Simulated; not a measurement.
## Run report: CH₅LiSi, single-point calculation

System: CH₅LiSi.
Method: RHF-CCSD(T), frozen core/def2-TZVPP.

The geometry comes from this level: PBE0-D4/def2-TZVP.

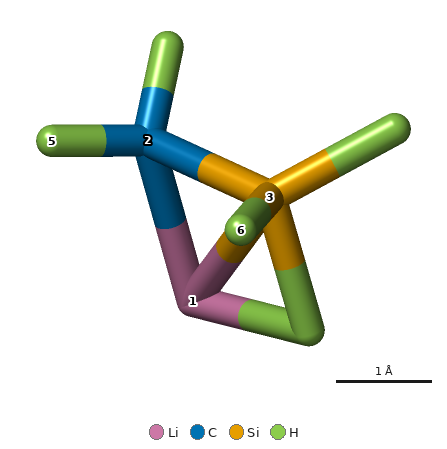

The input geometry (stick view, seen at a tilt; atoms are numbered from 1 in the order of the input). Sticks mark near contacts. Bond lengths as drawn: C–H 1.09 Å, C–Li 1.99 Å, C–Si 1.81 Å, H–Li 1.97 Å, H–Si 1.49 to 1.56 Å and Li–Si 2.48 Å.

## Input
```yaml
crystal:
  periodic: [false, false, false]
  atoms:
    - {symbol: Li, position_ang: [-2.226582, 0.643642, -0.604106]}
    - {symbol: C, position_ang: [-0.291108, 0.718633, -1.070630]}
    - {symbol: Si, position_ang: [-0.137348, 0.182346, 0.651716]}
    - {symbol: H, position_ang: [0.163028, 0.028988, -1.783371]}
    - {symbol: H, position_ang: [0.079135, 1.730431, -1.254708]}
    - {symbol: H, position_ang: [0.540969, 1.034610, 1.674731]}
    - {symbol: H, position_ang: [0.249324, -1.240293, 0.882281]}
    - {symbol: H, position_ang: [-1.600054, 0.185256, 1.206888]}
basis:
  gaussian: {orbitals: def2-TZVPP}
correlation: {method: ccsd_t}
```

Hardware: 2 threads of AMD EPYC 7571, 11 GiB of memory available, shared host.

Launch command:
```bash
dft run in.yaml --threads 2 --pin off --events-out ev --progress --plain --max-ram 4352MiB
```

## Output
```
Functional definition: HF
  name "HF"
  cite "Fock, Z. Phys. 61, 126 (1930) doi:10.1007/BF01340294"
  parent pbe
  exchange = exact_x
  correlation = 0
952 factors; integrals over basis functions are off by at most 1.1e-3 eV
mean field evaluation 1: about -9171.0648 eV, gradient 3.6e1 eV
mean field evaluation 2: about -9171.0691 eV, gradient 3.6e1 eV
mean field evaluation 4: about -9174.4679 eV, gradient 2.6e0 eV
mean field evaluation 8: about -9174.5061 eV, gradient 9.2e-2 eV
mean field evaluation 16: about -9174.5006 eV, gradient 3.5e-1 eV
mean field -9174.50613995 eV, -337.1568819394 hartree, gradient 5.1e-6 eV, S^2 0.000000; 0 other end points of the search recorded, 0 dependent functions left out
6 core orbitals not correlated: weight in the atoms' cores, before any rotation towards them, 1.000 or more for the frozen orbitals, at most 0.000 for the correlated occupied ones
reference -9174.50613995 eV, -337.1568819394 hartree; 8, 8 occupied and 148, 148 virtual orbitals, 952 factors
second order -9.82836916 eV of doubles, -0.00000000 eV of singles
cycle   1  -10.54361817 eV  change   -7.2e-1 eV  update   6.9e-2
cycle   2  -10.84538915 eV  change   -3.0e-1 eV  update   2.1e-2
cycle   3  -10.88161896 eV  change   -3.6e-2 eV  update   8.0e-3
cycle   4  -10.87785896 eV  change    3.8e-3 eV  update   2.4e-3
cycle   5  -10.87722065 eV  change    6.4e-4 eV  update   9.8e-4
cycle   6  -10.87722520 eV  change   -4.5e-6 eV  update   3.2e-4
cycle   7  -10.87720068 eV  change    2.5e-5 eV  update   1.2e-4
cycle   8  -10.87721106 eV  change   -1.0e-5 eV  update   4.9e-5
cycle   9  -10.87720882 eV  change    2.2e-6 eV  update   1.5e-5
perturbative correction -0.37621721 eV, -0.0138257274 hartree
Total energy: -9185.75956597 eV, -337.5704377180 hartree
```

## Results in brief

- outcome: converged
- total energy: −9185.7596 eV
- mean-field energy: −9174.5061 eV
- CCSD correlation: −10.8772 eV
- (T) correction: −0.3762 eV
- T1 diagnostic: 0.010
- SCF solution under orbital rotations: stable
- wall time: 45 s (CPU time 87 s)
- peak memory: 1.2 GiB
